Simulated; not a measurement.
# Bands by layer and vacuum level of the (100) face of fcc Pb (6-atom slab)

Aim: the bands that angle-resolved photoemission would see on the (100) face of fcc Pb (6-atom slab), and the vacuum level. Spin–orbit coupling is left out of the bands unless a step names it.

Main program and level: unnamed code; DFT, PBEsol, plane-wave PAW, default files, scalar-relativistic.

### 1. Starting point

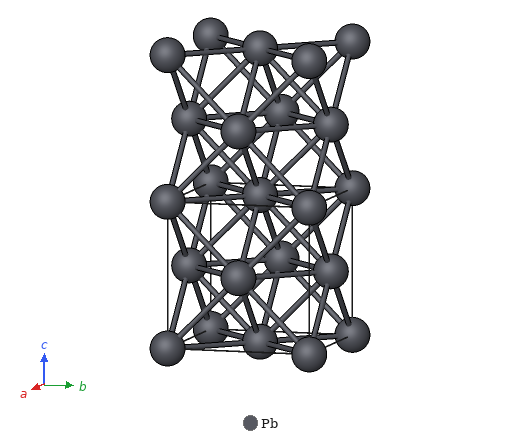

The cell as given, slightly off an axis (lead dark grey). 1×1×2 cells are drawn. This picture shows the conventional cell, with its axes. Some periodic images of atoms are drawn too.

### 2. The crystal that the slab is cut from

The crystal itself, as given and without relaxation, is the reference for what the surface changes.

Contents of input.yaml:

```yaml
crystal:
  lattice:
    - [0.0, 2.47502, 2.47502]
    - [2.47502, 0.0, 2.47502]
    - [2.47502, 2.47502, 0.0]
  atoms:
    - { symbol: Pb, position: [0.0, 0.0, 0.0] }
kpoints:
  mp_grid: { grid: [14, 14, 14] }
scf:
  occupations: { method: fermi_dirac, width: 0.05 }
  n_extra_bands: 12
hamiltonian:
  xc: pbesol
  pseudopotentials: { kind: paw }
output:
  forces: true
  stress: true
  efg: { contact_densities: true }
  dos:
    projected: true
    de: 0.05
    e_range: [-30, 12]
    nscf_kmesh: { grid: [20, 20, 20] }
```

Command:

```
$ dft run input.yaml --threads 2 --pin off --max-ram 6144MiB --backend cpu --events-out ev --progress --plain --runs-dir out
```

Numbers of over 12 decimals in the logs are rounded to 6 here.

What it wrote:

```text
scf.n_extra_bands = 12 over 7 filled bands (N_el = 14.0): the run solves 19 bands
Pb: output.efg is read without spin–orbit coupling, which moves field gradients at and beside such atoms by some per cent and up to a factor of two; PAW files take it under magnetization.noncollinear and magnetization.spin_orbit
Engine: dft, aarch64-unknown-linux-gnu
Pseudopotentials: kind: paw
Pseudopotential: Pb, paw, valence charge 14, recommended cutoff 420 eV (normal), Pb.paw
Functional definition: PBEsol
  exchange = pbesol_x
  correlation = pbesol_c
Crystal: 1 atoms, lattice volume = 30.323 Å³
Basis set: ecut = 420 eV, 609 PW (Γ), exchange–correlation on 48×48×48 points (8 copies of the dense FFT grid, shifted against one another)
Bands: 19, of which v1, the nominal top of the filled ones, is band 7 counted from 1 (6 counted from 0)
Symmetry: 48 space group operations
Space group: Fm-3m (ITA 225), of the structure as read, at distance tolerance 3.1e-5 Å
k-points: 104 of 2744
Non-local potential: Pb, projectors of the file, l = 0: 2, l = 1: 2, l = 2: 2, l = 3: 2
PAW form: soft (Blöchl's): semilocal exchange-correlation on the pseudo side does not see the compensation charge
PAW frozen core: Pb, regenerated for the run's functional, and the local potential with it (the file was generated under x = pbe(κ = 0.804, μ = 0.219515), c = pbe(β = 0.066725))
PAW one-centre angular grid: Pb, 590 points (default); XC on 64 Gauss nodes
Initial density: superposition of atomic densities (neutral atoms: chi_scale 0, normalization atom), corrected by the library's trained network
Initial wavefunctions: pseudopotential atomic-orbital guess
Functional: x = pbesol(κ = 0.804, μ = 0.123457), c = pbesol(β = 0.046)
SCF iter   1: F=—  HF=-11754.949901 eV  |F-HF|=—  |Δ(HF+E_count)|=         —  Δρ=2.04e-3  dr2=8.72e-4  ethr=1.77e-3  ⟨swp⟩=6.0  Hψ=11642  notcnv=0  defer=186
preconditioner: auto → none  [metal: Δε(μ)=0.140 eV  Ē_g=28.188 eV  σ=0.050 eV  W_gap=0.46  n_scr=8 (ndim 8)  ℏωp=25.2 eV  f_vac=0.000  D(μ)=0.44/eV (n_scr^D=0)  sad-step TF]
SCF iter   2: F=—  HF=-11754.949385 eV  |F-HF|=—  |Δ(HF+E_count)|=   5.16e-4  Δρ=1.21e-3  dr2=3.60e-4  ethr=6.23e-6  ⟨swp⟩=2.4  Hψ=3504  notcnv=0  defer=383
SCF iter   3: F=—  HF=-11754.949290 eV  |F-HF|=—  |Δ(HF+E_count)|=   9.52e-5  Δρ=5.81e-4  dr2=9.49e-5  ethr=2.57e-6  ⟨swp⟩=2.0  Hψ=2177  notcnv=0  defer=383
SCF iter   4: F=—  HF=-11754.949245 eV  |F-HF|=—  |Δ(HF+E_count)|=   4.52e-5  Δρ=1.69e-4  dr2=7.99e-6  ethr=6.78e-7  ⟨swp⟩=2.5  Hψ=2170  notcnv=0  defer=383
iter 5 did not close the SCF: its close was put off for the readings that it lacked (scf_convergence_deferred on its scf_iter line)
SCF iter   5: F=-11754.949240 eV  HF=-11754.949240 eV  |F-HF|=8.84e-8  |Δ(HF+E_count)|=   4.30e-6  Δρ=1.97e-5  dr2=9.49e-8  ethr=5.71e-8  ⟨swp⟩=2.1  Hψ=2052  notcnv=0  defer=383
SCF iter   6: F=-11754.949240 eV  HF=-11754.949240 eV  |F-HF|=9.64e-11  |Δ(HF+E_count)|=   3.25e-8  Δρ=9.62e-7  dr2=3.09e-10  ethr=6.78e-10  ⟨swp⟩=9.0  Hψ=11434  notcnv=0
SCF 1 converged in 6 iterations: F = -11754.949240 eV  dr2 = 3.09e-10
  greatest PAW one-centre occupation: 0.978 electrons in one spin orbital (limit 2), on the Pb atom at site 0 (counted from 0), in its partial waves of l = 2
NSCF: frozen V_eff on 256 k-points
SCF converged after 6 iterations
Free energy (F): -11754.949240 eV
Harris-Foulkes:  -11754.949240 eV  (|F-HF|=9.64e-11)
Internal energy: -11754.945568 eV  (E = F + TS)
E sigma→0 (E₀):  -11754.947404 eV
Entropy (-TS):   -0.003672 eV (-3.672 meV/atom)
Fermi energy:    10.813214 eV
--- Per-component energies (eV) ---
  E_band       = -38.529936
  E_kinetic    = 289.105884
  E_local      = -1016.874311  (includes V_loc(G=0)·N_el)
  E_nonlocal   = 351.624521
  E_hartree    = 402.863554
  E_xc         = -219.119880
  E_vxc        = -132.883281  (∫ρ·V_xc dr)
  E_paw        = -10255.547749  (= ΣΔE_a)
  E_vpaw       = -335.230439  (= ΣTr[D̂ρ^β])
  E_aug_tail   = 0.000049  (compensation charges beyond the density's cutoff)
  E_ewald      = -1307.059754
  E_core_change = 0.062117  (= ΣΔE_core)
  E_smearing   = -0.003672  (= −TS)
  E_closure    = -0.000000  (closes the sum)
  Σ components = -11754.949240   (vs F -11754.949240, Δ=0.00e0)
--- Forces (eV/Å), atoms counted from 1 ---
  atom   1  Pb    -0.00000000    -0.00000000     0.00000000
  max |Σ_I F_I| component: 9.04e-32 eV/Å
--- Stress (GPa, compression-positive) ---
       -0.427937       0.000000       0.000000
       -0.000000      -0.427937       0.000000
        0.000000       0.000000      -0.427937
  P = ⅓ Tr σ = -0.4279 GPa (-4.279 kbar)
--- PAW observables at the nuclei: V_zz in 10²¹ V/m², potentials from the cell's mean, atoms counted from 1 ---
  atom   1  Pb V_zz =    +0.000000   η = 0.0000   by run symmetry: forbidden
            electrostatic potential = -17481.979181 V   contact ρ = 16511741.794232 e/Å³
--- Band table (eV; the first three rows and the last of 104) ---
  k-point 0: bands = [... 3 lower, -6.0755, -6.0755, -0.9741, 18.1997, 18.1997, 18.1997, 20.5274, 22.1029, ... 8 higher]
  k-point 1: bands = [... 3 lower, -6.0760, -6.0760, -0.8757, 17.0023, 18.0756, 18.0756, 20.3009, 22.6330, ... 8 higher]
  k-point 2: bands = [... 3 lower, -6.0734, -6.0734, -0.5803, 14.8310, 17.7602, 17.7602, 20.0207, 23.4283, ... 8 higher]
  k-point 103: bands = [... 3 lower, -6.0227, -5.9056, 4.1764, 8.9207, 9.9333, 11.0965, 20.9998, 21.8437, ... 8 higher]
```

Run time: 4.2 s. Hardware: 2 threads of Arm Neoverse V2, shared host; peak memory 0.36 GiB; 7.5 s of CPU time.

Reading the cycles: dr2 is the Hartree energy of the density residual (eV), the measure of convergence; HF is the Harris–Foulkes estimate of the energy, which meets the free energy F at convergence.

Numbers from this step:

```yaml
free_energy: -11754.9492 eV
energy_at_zero_smearing: -11754.9474 eV
smearing_term_ts: 0.003672 eV
fermi_energy: 10.81 eV
symmetry_operations: 48
pressure: -0.4279 GPa
zero_of_energy: Fermi level
share_of_occupied_states_in_no_projected_shell: 0.0027 of the occupied states in the window
dos_at_the_fermi_level: 0.5053 states/eV/cell
```

Recipe: projected DOS times atomic cross section and asymmetry factor (unpolarised light, 60° from the beam), occupied states only, Fermi edge at 300 K, a Lorentzian width of 0.05 eV growing by 0.08 eV per eV of binding energy, and a resolution of 0.2 eV. Curves are cut 10 eV under the photon energy, above any shell that the free atom's threshold puts out of reach, or at the lower edge of the window: 11.2 eV at 21.2 eV, 18.7 eV at 60 eV, 18.7 eV at 400 eV, 18.7 eV at 1486.7 eV and 18.7 eV at 5950 eV. Matrix elements of the solid and inelastic losses aren't modelled, nor non-dipole terms, which matter above 3 keV.

Share of each shell in the spectrum's area (%), by photon energy:

| shell | 21.2 eV | 60 eV | 400 eV | 1486.7 eV | 5950 eV |
| --- | --- | --- | --- | --- | --- |
| Pb 6s | 19.9 | 0.1 | 4.6 | 2.4 | 5.2 |
| Pb 6p | 80.1 | 0.5 | 2.4 | 1.6 | 3.2 |
| Pb 5d | 0.0 | 99.4 | 93.0 | 95.9 | 91.6 |

Cross sections used, in Mb an electron:

| shell | 21.2 eV | 60 eV | 400 eV | 1486.7 eV | 5950 eV |
| --- | --- | --- | --- | --- | --- |
| Pb 6s | 0.31 | 0.020 | 0.0033 | 4.9e-4 | 4.6e-5 |
| Pb 6p | 0.99 | 0.053 | 0.0016 | 2.8e-4 | 2.4e-5 |
| Pb 5d | - | 2.6 | 0.014 | 0.0037 | 1.5e-4 |

At the Fermi level the DOS is 0.51 states/eV a cell, and on the broadened curves Pb 6p holds 86 % of the total there.

### 3. Relaxing the atoms

System of this step: Pb. The cell holds 6 atoms: 6 Pb. Its edges and angles: a = 3.500 Å, b = 4.950 Å, c = 25.375 Å, α = 90.0°, β = 90.0°, γ = 135.0°. It derives from Pb. How the cell was made: stoichiometric; both faces alike. Regions: L1, 1 atom (1 Pb); L2, 1 atom (1 Pb); L3, 1 atom (1 Pb); mid, 1 atom (1 Pb); rest, 2 atoms (2 Pb). Vacuum lies along c.

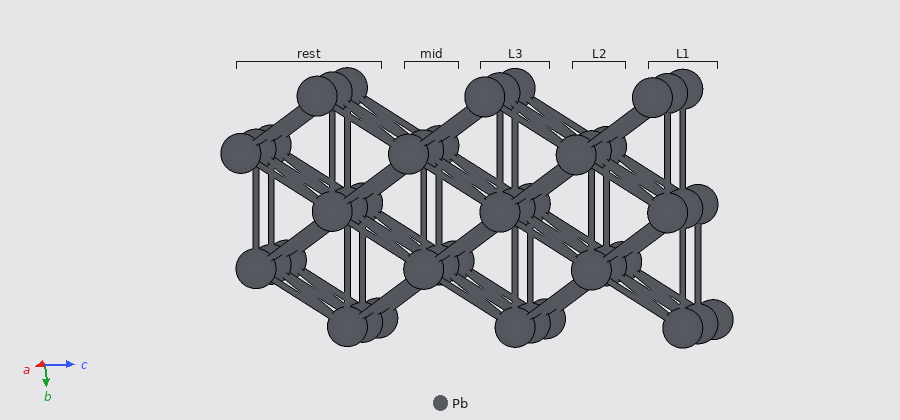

The cell of this step (lead dark grey). 2×2×1 cells are drawn. Some periodic images of atoms are drawn too.

The cut or typed positions aren't at rest, and spectra shift with geometry, so the relaxation comes first. 2 atoms are held to stand for the bulk.

Contents of input.yaml:

```yaml
crystal:
  lattice:
    - [3.5002068511, 0.0, 0.0]
    - [-3.5002068511, 3.5002068511, 0.0]
    - [0.0, 0.0, 25.3751]
  atoms:
    - { symbol: Pb, position: [1.0, 1.0, 0.743843374] }
    - { symbol: Pb, position: [1.0, 0.5, 0.646306024] }
    - { symbol: Pb, position: [1.0, 1.0, 0.548768675] }
    - { symbol: Pb, position: [1.0, 0.5, 0.451231325] }
    - { symbol: Pb, position: [1.0, 1.0, 0.353693976] }
    - { symbol: Pb, position: [1.0, 0.5, 0.256156626] }
kpoints:
  mp_grid: { grid: [12, 12, 1] }
scf:
  occupations: { method: fermi_dirac, width: 0.05 }
  n_extra_bands: 8
hamiltonian:
  xc: pbesol
  pseudopotentials: { kind: paw }
output:
  forces: true
  write_potential: true
  volumetric_format: []
relax:
  f_tol: 0.03
  max_steps: 45
  constraints: [{ sites: [2, 3] }]
```

What it wrote:

```text
[...]
Crystal: 6 atoms, lattice volume = 310.882 Å³
Basis set: ecut = 420 eV, 6073 PW (Γ), exchange–correlation on 48×72×360 points (8 copies of the dense FFT grid, shifted against one another)
Bands: 50, of which v1, the nominal top of the filled ones, is band 42 counted from 1 (41 counted from 0)
Symmetry: 16 space group operations
[...]
k-points: 28 of 144
[...]
SCF iter   1: F=—  HF=-70528.927568 eV  |F-HF|=—  |Δ(HF+E_count)|=         —  Δρ=1.86e-3  dr2=3.46e-2  ethr=1.77e-3  ⟨swp⟩=7.2  Hψ=5525  notcnv=0
[...]
SCF iter   6: F=-70528.925434 eV  HF=-70528.925435 eV  |F-HF|=2.84e-7  |Δ(HF+E_count)|=   5.90e-7  Δρ=5.88e-6  dr2=3.71e-7  ethr=4.63e-9  ⟨swp⟩=8.9  Hψ=11855  notcnv=0
SCF 1 converged in 6 iterations: F = -70528.925434 eV  dr2 = 3.71e-7
[...]
relax step   1: F+E_penalty+E_count = -70528.92543425 eV  Δ(F+E_penalty+E_count) = +0.000e0 eV  max|allowed force component| = 3.395e-1 eV/Å  Δτ_max = 0.0000 Å  (6 SCF iters, dr2 threshold 2.25e-5 eV, accepted)
[...]
iter 1 solved again at ethr=2.19e-5 eV; its pass at ethr=3.10e-3 eV (dr2=1.84e-2 eV) is discarded
[...]
SCF iter   5: F=-70528.988044 eV  HF=-70528.988045 eV  |F-HF|=9.11e-7  |Δ(HF+E_count)|=   6.07e-8  Δρ=1.60e-5  dr2=1.43e-6  ethr=8.57e-9  ⟨swp⟩=11.9  Hψ=13741  notcnv=0
SCF 2 converged in 5 iterations: F = -70528.988044 eV  dr2 = 1.43e-6
  Residual-converged pass: ⟨swp⟩=1.0  Hψ=1512  notcnv=0  max |occ|·‖R‖ = 7.1e-9 eV (tolerance 1.0e-8 eV)  dr2=1.43e-6  dr2_onsite=8.98e-8  max |Δocc| = 6.2e-11
[...]
relax step   2: F+E_penalty+E_count = -70528.98804434 eV  Δ(F+E_penalty+E_count) = -6.261e-2 eV  max|allowed force component| = 1.751e-1 eV/Å  Δτ_max = 0.0794 Å  (5 SCF iters, dr2 threshold 7.20e-6 eV, accepted)
SCF iter   1: F=—  HF=-70528.979793 eV  |F-HF|=—  |Δ(HF+E_count)|=         —  Δρ=2.10e-3  dr2=2.45e-2  ethr=9.54e-4  ⟨swp⟩=6.3  Hψ=4883  notcnv=0  defer=17
[...]
SCF iter   6: F=-70528.976098 eV  HF=-70528.976098 eV  |F-HF|=1.24e-8  |Δ(HF+E_count)|=   8.59e-7  Δρ=3.24e-6  dr2=3.95e-8  ethr=2.28e-9  ⟨swp⟩=11.0  Hψ=12484  notcnv=0
SCF 3 converged in 6 iterations: F = -70528.976098 eV  dr2 = 3.95e-8
[...]
relax step   3: F+E_penalty+E_count = -70528.97609834 eV  Δ(F+E_penalty+E_count) = +1.195e-2 eV  max|allowed force component| = 2.909e-1 eV/Å  Δτ_max = 0.1924 Å  (6 SCF iters, dr2 threshold 1.92e-6 eV, rejected (line search))
[...]
relax step   4: F+E_penalty+E_count = -70529.00257748 eV  Δ(F+E_penalty+E_count) = -1.453e-2 eV  max|allowed force component| = 5.143e-2 eV/Å  Δτ_max = 0.0543 Å  (6 SCF iters, accepted)
SCF iter   1: F=—  HF=-70529.006177 eV  |F-HF|=—  |Δ(HF+E_count)|=         —  Δρ=9.00e-4  dr2=1.40e-2  ethr=9.99e-5  ⟨swp⟩=5.7  Hψ=3833  notcnv=0  defer=35
[...]
SCF iter   6: F=-70529.005106 eV  HF=-70529.005106 eV  |F-HF|=1.50e-9  |Δ(HF+E_count)|=   4.19e-8  Δρ=1.36e-6  dr2=5.46e-9  ethr=1.19e-10  ⟨swp⟩=10.1  Hψ=11235  notcnv=0
SCF 5 converged in 6 iterations: F = -70529.005106 eV  dr2 = 5.46e-9
relax step   5: F+E_penalty+E_count = -70529.00510638 eV  Δ(F+E_penalty+E_count) = -2.529e-3 eV  max|allowed force component| = 6.108e-3 eV/Å  Δτ_max = 0.0533 Å  (6 SCF iters, accepted)
NSCF: frozen V_eff on 28 k-points
the band table was solved once a step of the walk had ended and its energy, with any forces and stress, was formed, with the checks that follow a solve (6488 applications of the Hamiltonian). They found nothing against the state; the energy, forces and stress were not computed again (output.eigenvalues in the input reference)
WARN: The output density's exchange-correlation potential varies sharply where the density is thin. Do not read a vacuum level from v_tot or v_xc, or from such a field of the output density. On a cell that repeats whose density bears no net charge and no dipole along the vacuum's axis use v_es (v_loc + v_h of the components); under efield.dipole_correction with no amplitude use v_es + v_field, which holds any externa [...]
SCF converged after 6 iterations
Free energy (F): -70529.005106 eV
[...]
Internal energy: -70528.975574 eV  (E = F + TS)
E sigma→0 (E₀):  -70528.990340 eV
Entropy (-TS):   -0.029532 eV (-4.922 meV/atom)
Fermi energy:    4.752489 eV
[...]
--- Forces (eV/Å), atoms counted from 1 ---
  atom   1  Pb     0.00000000     0.00000000    -0.00059642
  atom   2  Pb     0.00000000     0.00000000     0.00610827
  atom   3  Pb     0.00000000     0.00000000    -0.13636312
  atom   4  Pb     0.00000000     0.00000000     0.13636312
  atom   5  Pb     0.00000000     0.00000000    -0.00610827
  atom   6  Pb     0.00000000     0.00000000     0.00059642
  max |Σ_I F_I| component: 1.36e-17 eV/Å
--- Band table (eV; the first three rows and the last of 28) ---
  k-point 0: bands = [... 38 lower, 5.0777, 6.8392, 6.8582, 6.8582, 7.2352, 7.2352, 8.0073, 8.1150, ... 4 higher]
  k-point 1: bands = [... 38 lower, 4.8330, 5.9725, 6.3446, 6.7323, 6.9632, 7.3360, 7.6466, 7.9732, ... 4 higher]
  k-point 2: bands = [... 38 lower, 3.9538, 4.5598, 5.2910, 5.8468, 6.7576, 7.2737, 7.5333, 7.6330, ... 4 higher]
  k-point 27: bands = [... 38 lower, 1.9236, 1.9236, 2.7889, 2.7889, 4.1683, 4.1683, 5.1995, 5.1995, ... 4 higher]
--- Relaxed structure (5 steps of the walk, 4 accepted, 0 SCFs on fresh bases) ---
  F+E_penalty+E_count = -70529.00510638 eV   max|allowed force component| = 6.108e-3 eV/Å
  atoms:
    - { symbol: Pb, position: [1.0, 1.0, 0.737130] }
    - { symbol: Pb, position: [1.0, 0.5, 0.648348] }
    - { symbol: Pb, position: [1.0, 1.0, 0.548768675] }
    - { symbol: Pb, position: [1.0, 0.5, 0.451231325] }
    - { symbol: Pb, position: [1.0, 1.0, 0.351652] }
    - { symbol: Pb, position: [1.0, 0.5, 0.262870] }
```

The job ended after 47 s (2 threads; peak memory 0.75 GiB).

Relaxation path:

| step | energy less that of the first step (eV) | largest force component (eV/Å) |
| --- | --- | --- |
| 1 | 0.0000 | 0.3395 |
| 2 | -0.0626 | 0.1751 |
| 3 | -0.0507 | 0.2909 |
| 4 | -0.0771 | 0.0514 |
| 5 | -0.0797 | 0.0061 |

Relaxation step 3 was tried and not accepted.

Forces are held to the 16 operations that the run works with; a distortion that breaks them can't arise in this run.

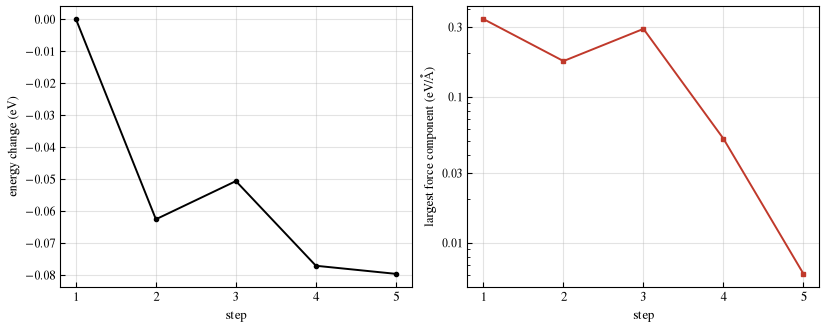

Energy and largest force along the relaxation.

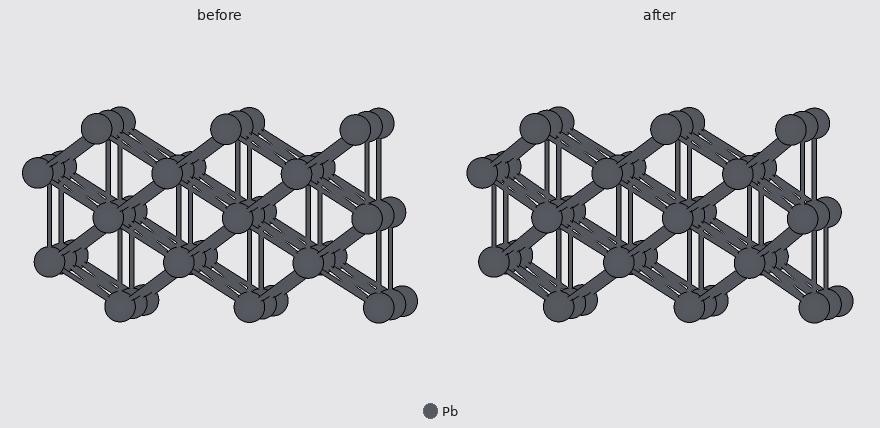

Before and after, at one scale.

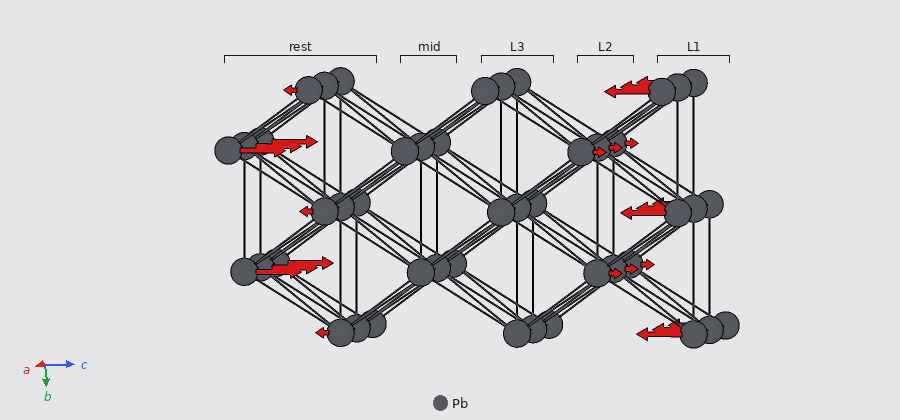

Displacements in the relaxation, exaggerated; the longest in the cell stands for 0.17 Å. 2×2×1 cells are drawn. Some periodic images of atoms are drawn too.

The atoms that moved most (Å):

| atom | dx | dy | dz | length |
| --- | --- | --- | --- | --- |
| Pb1 | 0.000 | 0.000 | -0.170 | 0.170 |
| Pb6 | 0.000 | 0.000 | 0.170 | 0.170 |
| Pb5 | 0.000 | 0.000 | -0.052 | 0.052 |
| Pb2 | 0.000 | 0.000 | 0.052 | 0.052 |

The relaxed structure:

```xyz
6
Lattice="3.5002 0.0000 0.0000 -3.5002 3.5002 0.0000 0.0000 0.0000 25.3751" Properties=species:S:1:pos:R:3
Pb    0.0000    3.5002   18.7047
Pb    1.7501    1.7501   16.4519
Pb    0.0000    3.5002   13.9251
Pb    1.7501    1.7501   11.4500
Pb    0.0000    3.5002    8.9232
Pb    1.7501    1.7501    6.6704
```

This step gave:

```yaml
free_energy: -70529.0051 eV
energy_at_zero_smearing: -70528.9903 eV
smearing_term_ts: 0.02953 eV
fermi_energy: 4.752 eV
symmetry_operations: 16
work_function_upper_face: 3.836 eV
work_function_lower_face: 3.836 eV
```

The relaxation ends 13 meV an atom lower, with a largest force component of 0.0061 eV/Å on the free atoms.

(Part 1 of 2 ends here.)

[Logs are printed without paths, hosts, clocks, repeated set-up lines and the standing remarks that a program may print on its own settings, such as how far it seeks lower states.]

[Hosts, paths, dates, database ids (printed as entryN), source tags and the programs' standing remarks are cut or masked in the printed files.]

[Maps of the electrostatic potential energy from the program leave out the sawtooth potential of an applied field or a dipole correction, so their vacuum need not be flat; work functions include it.]
